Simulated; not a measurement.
**MgS (model structure): what the settings do to the optical spectrum**

Settings are changed, step by step, from a base run on MgS (model structure). The structure is a model built here, which may or may not match a known phase.

Calculated with an electronic-structure code; DFT, PBE, plane-wave PAW, default files, scalar-relativistic, independent-particle optical response without local fields.

### Step 1. The structure

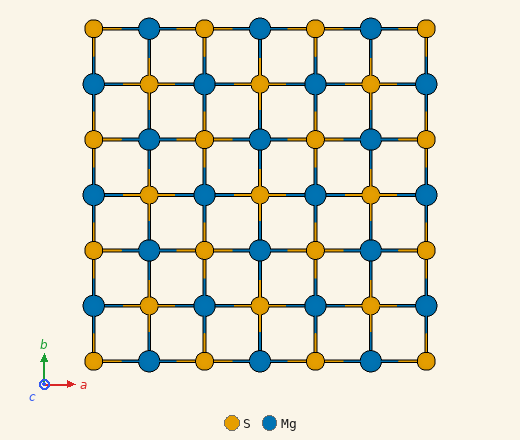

The cell as given, from above (sulfur orange, magnesium blue). 3×3×1 cells are drawn. Some periodic images of atoms are drawn too.

The cell holds 4 atoms: 2 S and 2 Mg. Its edges and angles: a = 3.835 Å, b = 3.835 Å, c = 28.785 Å, α = 90.0°, β = 90.0°, γ = 90.0°. All Co replaced by Mg in a single layer of CoS. Vacuum lies along c. The height across the vacuum is the one that the program set for its solve, not the one typed.

### Step 2. Relaxation

Spectra hang on bond lengths, so the cell is first brought to its minimum.

This step: DFT, PBE, plane-wave PAW, default files, scalar-relativistic, relaxation.

File input.yaml:

```yaml
crystal:
  lattice:
    - [3.83513095, 0.0, 0.0]
    - [0.0, 3.83513095, 0.0]
    - [0.0, 0.0, 18.35510495]
  atoms:
    - { symbol: S, position: [0.0, 0.0, 0.56790321] }
    - { symbol: S, position: [0.5, 0.5, 0.43209679] }
    - { symbol: Mg, position: [0.5, 0.0, 0.5] }
    - { symbol: Mg, position: [0.0, 0.5, 0.5] }
  periodic: [true, true, false]
kpoints:
  mp_grid: { grid: [7, 7, 1] }
scf:
  occupations: { method: fermi_dirac, width: 0.05 }
hamiltonian:
  xc: pbe
  pseudopotentials: { kind: paw }
output:
  forces: true
  stress: true
relax:
  f_tol: 0.02
  max_steps: 50
  cell: {}
```

Command:

```console
$ dft run input.yaml --threads 4 --pin off --max-ram 8192MiB --backend cpu --events-out ev --progress --plain --runs-dir out
```

Numbers of over 12 decimals in the logs are rounded to 6 here.

The program printed:

```text
[...]
F+E_penalty+E_count = -5656.70380786 eV   max|allowed force component| = 1.084e-3 eV/Å   (the final SCF, on the basis selected at the relaxed cell)
  cell:  # Å, volume = 565.6868 Å³
    - [4.433036, 0, 0.0]
    - [0, 4.433036, 0.0]
    - [0.0, 0.0, 28.785482]
  atoms:
    - { symbol: S, position: [0, 0, 0.357519] }
    - { symbol: S, position: [0.5, 0.5, 0.280132] }
    - { symbol: Mg, position: [0.5, 0, 0.318826] }
    - { symbol: Mg, position: [0, 0.5, 0.318826] }
[key lines of the parts left out:]
SCF converged after 5 iterations
Free energy (F): -5656.703808 eV
Fermi energy:    -4.816519 eV
P = ½ c Tr σ = 0.0210 N/m
```

Run time: 20 s. Hardware: 4 threads of Intel Xeon Platinum 8488C (Sapphire Rapids), shared host; peak memory 0.78 GiB.

With the open boundary the program solves in a cell lengthened to 28.8 Å along the normal; volumes below are of that cell.

Relaxation path:

```
step  energy less that of the first step (eV)  largest force component (eV/Å)  volume (Å³)
   1                                   0.0000                          2.2637       423.38
   2                                  -0.9556                          0.9234       465.65
   3                                  -1.3756                          0.2260       509.95
   4                                  -1.4955                          0.1340       557.47
   5                                  -1.4995                          0.0309       562.24
   6                                  -1.4996                          0.0018       562.21
  7*                                  -1.5114                          0.0015       562.21
   8                                  -1.5120                          0.0011       565.69
  9*                                  -1.5120                          0.0011       565.69
```

Relaxation steps marked * repeat the geometry before them on a plane-wave basis chosen anew for their cell, so energy and pressure can jump there.

The run keeps the 16 symmetry operations that it works with, so distortions that break them were not tested.

```
cell as run  before  after   change
      a (Å)   3.835  4.433  +15.6 %
      b (Å)   3.835  4.433  +15.6 %
```

The atoms that moved most (Å, along periodic axes as changes of fractional coordinates times the final cell, across vacuum about the mean position):

```
atom     dx     dy      dz  length
  S1  0.000  0.000  -0.133   0.133
  S2  0.000  0.000   0.133   0.133
```

Final coordinates:

```cif
data_structure
_symmetry_space_group_name_H-M 'P 1'
_symmetry_Int_Tables_number 1
_cell_length_a 4.4330
_cell_length_b 4.4330
_cell_length_c 28.7855
_cell_angle_alpha 90.000
_cell_angle_beta 90.000
_cell_angle_gamma 90.000
_cell_volume 565.69
loop_
_atom_site_label
_atom_site_type_symbol
_atom_site_fract_x
_atom_site_fract_y
_atom_site_fract_z
_atom_site_occupancy
S1 S 0.00000 0.00000 0.35752 1
S2 S 0.50000 0.50000 0.28013 1
Mg3 Mg 0.50000 0.00000 0.31883 1
Mg4 Mg 0.00000 0.50000 0.31883 1
```

The relaxation ends with a largest force component of 0.0011 eV/Å.

### Step 3. Spectrum

The spectrum is a sum over vertical transitions between filled and empty bands at the fixed density, so many empty bands are needed.

This step: DFT, PBE, plane-wave PAW, default files, scalar-relativistic, independent-particle optical response without local fields.

File input.yaml:

```yaml
crystal:
  lattice:
    - [4.4330362586, 0.0, 0.0]
    - [0.0, 4.4330362586, 0.0]
    - [0.0, 0.0, 17.23]
  atoms:
    - { symbol: S, position: [0.0, 0.0, 0.564644076] }
    - { symbol: S, position: [0.5, 0.5, 0.435355924] }
    - { symbol: Mg, position: [0.5, 0.0, 0.5] }
    - { symbol: Mg, position: [0.0, 0.5, 0.5] }
kpoints:
  mp_grid: { grid: [6, 6, 1] }
scf:
  occupations: { method: fixed }
hamiltonian:
  xc: pbe
  pseudopotentials: { kind: paw }
output:
  optics:
    e_range: [0, 10]
    de: 0.05
    sigma: 0.15
    nscf_kmesh: { grid: [12, 12, 1] }
    bands: { spectra_wanted_up_to: 10 }
```

The program printed:

```text
[...]
Crystal: 4 atoms, lattice volume = 338.601 Å³
Basis set: ecut = 420 eV, 6665 PW (Γ)
Bands: 20, of which v1, the nominal top of the filled ones, is band 16 counted from 1 (15 counted from 0)
[...]
k-points: 10 of 36
[...]
SCF 1 converged in 8 iterations: F = -5656.703800 eV  dr2 = 5.85e-12
[...]
SCF converged after 8 iterations
Free energy (F): -5656.703800 eV
[...]
Fermi energy:    -4.122849 eV
[...]
(head of the table of spectra)
# eps_inf(xx yy zz) = 1.997342 1.997342 1.779372
# eps_inf_bands = all
# eps_inf_summed_bands(xx yy zz) = 1.979257 1.979257 1.757883
# eps_inf_completed(xx yy zz) = 1.997342 1.997342 1.779372
# k_sum = mesh_cells
# eps2_relative_error = 0.0007
# eps_inf_relative_error = 0.0041
# f_sum_n_eff(xx yy zz) = 13.464081 13.464081 13.071868 of n_electrons = 32.000000
# f_sum_n_eff_momentum_only(xx yy zz) = 16.140433 16.140433 15.714115
# n_bands = 45
# n_bands_set_by = photon_energy
# valid_up_to_ev = 13.479399
# evaluated_top_ev = 90.650000
# all_electron_strengths = true
# band_completion = completed
# lanczos_steps = 11
# wanted_up_to_ev = 10.000000
# change_inside_cells = 0.0015 (estimated)
```

The job ended after 23 s (4 threads; peak memory 1 GiB; 85 s of CPU time).

Numbers from this step:

| Property | Result |
| --- | --- |
| static polarisability along x | 1.367 Å |
| onset (0.5 % absorbance, or the direct gap if higher) | 4.225 eV |
| strongest absorbance peak | 7.661 eV |
| peak absorbance | 15.41 % |
| least direct gap on the mesh | 4.225 eV |
| bands summed | 45 |
| spectra valid up to | 13.48 eV |
| program's estimate of the k-sum error in Im epsilon | 0.07 % |
| electrons in the f-sum | 13.46 |

The absorbance of the free sheet, E ∥ x or y has structure finer than the step of the table below, so its rows give means over 0.5 eV, whole bins alone (the curve runs from 0 to 10 eV). Peaks (eV: height): 6.40: 15.2, 7.10: 13.7, 7.65: 15.4.

The absorbance of the free sheet, E ∥ x or y by photon energy; means over each step:

```
photon energy (eV)  absorbance of the free sheet, E ∥ x or y (%)
               3.5                                             0
               4.0                                         0.298
               4.5                                          2.40
               5.0                                          4.64
               5.5                                          7.06
               6.0                                          13.8
               6.5                                          13.8
               7.0                                          12.5
               7.5                                          12.7
               8.0                                          12.6
               8.5                                          10.8
               9.0                                          6.09
               9.5                                          3.42
```

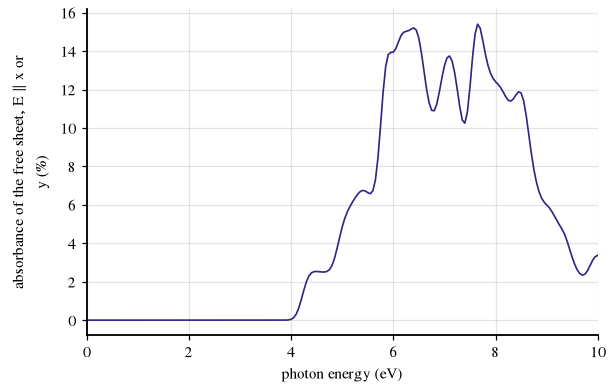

Absorbance of the free sheet, E ∥ x or y against photon energy.

### Step 4. Coarser mesh, 4×4×1

The spectrum is a sum over the zone, so the mesh is the first thing to converge.

input.yaml, as its differences from that of step 3:

```diff
@@ -22,3 +22,3 @@
     sigma: 0.15
-    nscf_kmesh: { grid: [12, 12, 1] }
+    nscf_kmesh: { grid: [4, 4, 1] }
     bands: { spectra_wanted_up_to: 10 }
```

The program printed:

```text
[...]
Crystal: 4 atoms, lattice volume = 338.601 Å³
Basis set: ecut = 420 eV, 6665 PW (Γ)
Bands: 20, of which v1, the nominal top of the filled ones, is band 16 counted from 1 (15 counted from 0)
[...]
k-points: 10 of 36
[...]
SCF 1 converged in 8 iterations: F = -5656.703800 eV  dr2 = 5.85e-12
[...]
SCF converged after 8 iterations
Free energy (F): -5656.703800 eV
[...]
Fermi energy:    -4.122849 eV
[...]
(head of the table of spectra)
# eps_inf(xx yy zz) = 1.996809 1.996809 1.779736
# eps_inf_bands = all
# eps_inf_summed_bands(xx yy zz) = 1.978971 1.978971 1.757883
# eps_inf_completed(xx yy zz) = 1.996809 1.996809 1.779736
# k_sum = mesh_cells
# eps2_relative_error = 0.0018
# eps_inf_relative_error = 0.0047
# f_sum_n_eff(xx yy zz) = 13.461483 13.461483 13.077508 of n_electrons = 32.000000
# f_sum_n_eff_momentum_only(xx yy zz) = 16.122598 16.122598 15.725186
# n_bands = 45
# n_bands_set_by = photon_energy
# valid_up_to_ev = 13.521251
# evaluated_top_ev = 90.550000
# all_electron_strengths = true
# band_completion = completed
# lanczos_steps = 14
# wanted_up_to_ev = 10.000000
# change_inside_cells = 0.0042 (estimated)
```

The job ended after 9.6 s (4 threads; peak memory 0.91 GiB; 33 s of CPU time).

This step gave:

* strongest absorbance peak: 7.660 eV
* peak absorbance: 15.42 %
* spectra valid up to: 13.52 eV
* program's estimate of the k-sum error in Im epsilon: 0.18 %

The absorbance of the free sheet has structure finer than the step of the table below, so its rows give means over 0.5 eV, whole bins alone (the curve runs from 0 to 10 eV). Peaks (eV: height): base run 6.40: 15.2, 7.10: 13.7, 7.65: 15.4; coarser mesh, 4×4×1 6.40: 15.2, 7.10: 13.8, 7.65: 15.4.

The runs together. Absorbance of the free sheet against photon energy; means over each step:

```csv
photon energy (eV),base run (%),"coarser mesh, 4×4×1 (%)"
3.5,0,0
4.0,0.298,0.298
4.5,2.40,2.40
5.0,4.64,4.64
5.5,7.06,7.06
6.0,13.8,13.8
6.5,13.8,13.8
7.0,12.5,12.5
7.5,12.7,12.7
8.0,12.6,12.6
8.5,10.8,10.9
9.0,6.09,6.09
9.5,3.42,3.43
```

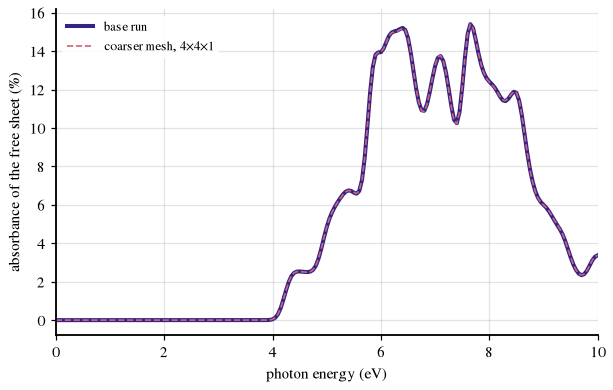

Absorbance of the free sheet against photon energy.

The static polarisability stays at 1.37 Å, the least direct gap stays at 4.23 eV, the onset stays at 4.23 eV and the strongest peak stays at 7.66 eV, in 42 % of the base run's time.

### Step 5. Line width, 0.03 eV

The broadening is typed; it stands in for lifetimes and for the finite mesh, and it sets peak heights.

input.yaml, as its differences from that of step 4:

```diff
@@ -21,4 +21,4 @@
     de: 0.05
-    sigma: 0.15
-    nscf_kmesh: { grid: [4, 4, 1] }
+    sigma: 0.03
+    nscf_kmesh: { grid: [12, 12, 1] }
     bands: { spectra_wanted_up_to: 10 }
```

The program printed:

```text
[...]
Crystal: 4 atoms, lattice volume = 338.601 Å³
Basis set: ecut = 420 eV, 6665 PW (Γ)
Bands: 20, of which v1, the nominal top of the filled ones, is band 16 counted from 1 (15 counted from 0)
[...]
k-points: 10 of 36
[...]
SCF 1 converged in 8 iterations: F = -5656.703800 eV  dr2 = 5.85e-12
[...]
SCF converged after 8 iterations
Free energy (F): -5656.703800 eV
[...]
Fermi energy:    -4.122849 eV
[...]
(head of the table of spectra)
# eps_inf(xx yy zz) = 1.997180 1.997180 1.779190
# eps_inf_bands = all
# eps_inf_summed_bands(xx yy zz) = 1.977145 1.977145 1.755172
# eps_inf_completed(xx yy zz) = 1.997180 1.997180 1.779190
# k_sum = mesh_cells
# eps2_relative_error = 0.0007
# eps_inf_relative_error = 0.0041
# f_sum_n_eff(xx yy zz) = 13.316887 13.316887 12.881373 of n_electrons = 32.000000
# f_sum_n_eff_momentum_only(xx yy zz) = 15.959764 15.959764 15.468640
# n_bands = 43
# n_bands_set_by = photon_energy
# valid_up_to_ev = 13.087606
# evaluated_top_ev = 89.500000
# all_electron_strengths = true
# band_completion = completed
# lanczos_steps = 13
# wanted_up_to_ev = 10.000000
# change_inside_cells = 0.0022 (estimated)
```

Run time: 23 s. Hardware: 4 threads; peak memory 0.98 GiB; 83 s of CPU time.

Read-outs, printed or worked out from the files:

```
strongest absorbance peak                           : 7.614 eV
peak absorbance                                     : 21.33 %
bands summed                                        : 43
spectra valid up to                                 : 13.09 eV
program's estimate of the k-sum error in Im epsilon : 0.07 %
electrons in the f-sum                              : 13.32
```

The absorbance of the free sheet has structure finer than the step of the table below, so its rows give means over 1 eV, whole bins alone (the curve runs from 0 to 10 eV). Peaks (eV: height): base run 6.4: 15.2, 7.1: 13.7, 7.7: 15.4; line width, 0.03 eV 5.8: 20.8, 6.5: 16.9, 7.1: 15.0, 7.6: 21.0, 8.6: 13.9.

The runs together. Table of absorbance of the free sheet by photon energy; means over each step:

```
photon energy (eV)  base run (%)  line width, 0.03 eV (%)
                 3             0                        0
                 4         0.716                    0.721
                 5          4.61                     4.63
                 6          12.5                     12.5
                 7          12.1                     11.7
                 8          12.8                     13.0
                 9          6.62                     6.64
```

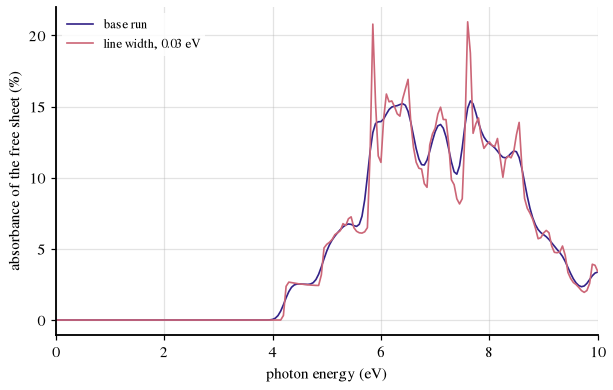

Absorbance of the free sheet against photon energy.

The static polarisability stays at 1.37 Å, the least direct gap stays at 4.23 eV, the onset stays at 4.23 eV and the strongest peak goes from 7.66 to 7.61 eV, at about the same cost.

### Step 6. A changed input

In this try the input is made faulty on purpose, to show what that does.

input.yaml, as its differences from that of step 5:

```diff
@@ -14,2 +14,3 @@
   occupations: { method: fixed }
+  max_iter: 60
 hamiltonian:
@@ -19,5 +20,5 @@
   optics:
-    e_range: [0, 10]
+    e_range: [20, 0]
     de: 0.05
-    sigma: 0.03
+    sigma: 0.15
     nscf_kmesh: { grid: [12, 12, 1] }
```

The program printed:

```text
Error: invalid value for `output.optics.e_range`: [20, 0] eV must be finite with min < max
```

Run time: 0.06 s. Hardware: 4 threads; peak memory 0.093 GiB.

The run ended with an error.

The program's message: “Error: invalid value for `output.optics.e_range`: [20, 0] eV must be finite with min < max”

The change that led to it: output.optics.e_range = [20, 0].

The base run's input doesn't have this fault.

### Step 7. Functional LDA

Another local or semilocal functional on the same cell shows how much of the result is the choice of functional.

This step: DFT, LDA, plane-wave PAW, default files, scalar-relativistic, independent-particle optical response without local fields.

input.yaml, as its differences from that of step 6:

```diff
@@ -14,5 +14,4 @@
   occupations: { method: fixed }
-  max_iter: 60
 hamiltonian:
-  xc: pbe
+  xc: lda
   pseudopotentials: { kind: paw }
@@ -20,3 +19,3 @@
   optics:
-    e_range: [20, 0]
+    e_range: [0, 10]
     de: 0.05
```

The program printed:

```text
[...]
Crystal: 4 atoms, lattice volume = 338.601 Å³
Basis set: ecut = 420 eV, 6665 PW (Γ)
Bands: 20, of which v1, the nominal top of the filled ones, is band 16 counted from 1 (15 counted from 0)
[...]
k-points: 10 of 36
[...]
SCF 1 converged in 9 iterations: F = -5547.011413 eV  dr2 = 1.15e-12
[...]
SCF converged after 9 iterations
Free energy (F): -5547.011413 eV
[...]
Fermi energy:    -4.307922 eV
[...]
(head of the table of spectra)
# eps_inf(xx yy zz) = 2.058458 2.058458 1.806643
# eps_inf_bands = all
# eps_inf_summed_bands(xx yy zz) = 2.039776 2.039776 1.784636
# eps_inf_completed(xx yy zz) = 2.058458 2.058458 1.806643
# k_sum = mesh_cells
# eps2_relative_error = 0.0007
# eps_inf_relative_error = 0.0041
# f_sum_n_eff(xx yy zz) = 13.425306 13.425306 13.032605 of n_electrons = 32.000000
# f_sum_n_eff_momentum_only(xx yy zz) = 16.161788 16.161788 15.727932
# n_bands = 44
# n_bands_set_by = photon_energy
# valid_up_to_ev = 12.916047
# evaluated_top_ev = 89.650000
# all_electron_strengths = true
# band_completion = completed
# lanczos_steps = 11
# wanted_up_to_ev = 10.000000
# change_inside_cells = 0.0014 (estimated)
```

It took 18 s on 4 threads; peak memory 1 GiB.

This step gave:

```
static polarisability along x                         : 1.451 Å
onset (0.5 % absorbance, or the direct gap if higher) : 4.014 eV
strongest absorbance peak                             : 6.193 eV
peak absorbance                                       : 15.59 %
least direct gap on the mesh                          : 4.014 eV
bands summed                                          : 44
spectra valid up to                                   : 12.92 eV
electrons in the f-sum                                : 13.43
```

The absorbance of the free sheet has structure finer than the step of the table below, so its rows give means over 1 eV, whole bins alone (the curve runs from 0 to 10 eV). Peaks (eV: height): base run 6.4: 15.2, 7.1: 13.7, 7.7: 15.4; functional LDA 6.2: 15.6, 7.7: 13.6.

The runs together. Table of absorbance of the free sheet by photon energy; means over each step:

| photon energy (eV) | base run (%) | functional LDA (%) |
| --- | --- | --- |
| 3 | 0 | 0 |
| 4 | 0.716 | 1.27 |
| 5 | 4.61 | 5.59 |
| 6 | 12.5 | 13.8 |
| 7 | 12.1 | 12.0 |
| 8 | 12.8 | 11.8 |
| 9 | 6.62 | 5.70 |

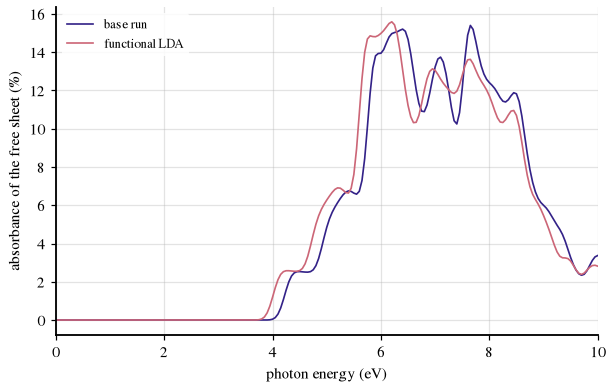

Absorbance of the free sheet, plotted against photon energy.

The static polarisability goes from 1.37 to 1.45 Å, the least direct gap goes from 4.23 to 4.01 eV, the onset goes from 4.23 to 4.01 eV and the strongest peak goes from 7.66 to 6.19 eV, in 80 % of the base run's time.

(Continued in part 2 of 2.)

[Logs are printed without paths, hosts, clocks, repeated set-up lines and the standing remarks that a program may print on its own settings, such as how far it seeks lower states.]

[Hosts, paths, dates, database ids (printed as entryN), source tags and the programs' standing remarks are cut or masked in the printed files.]
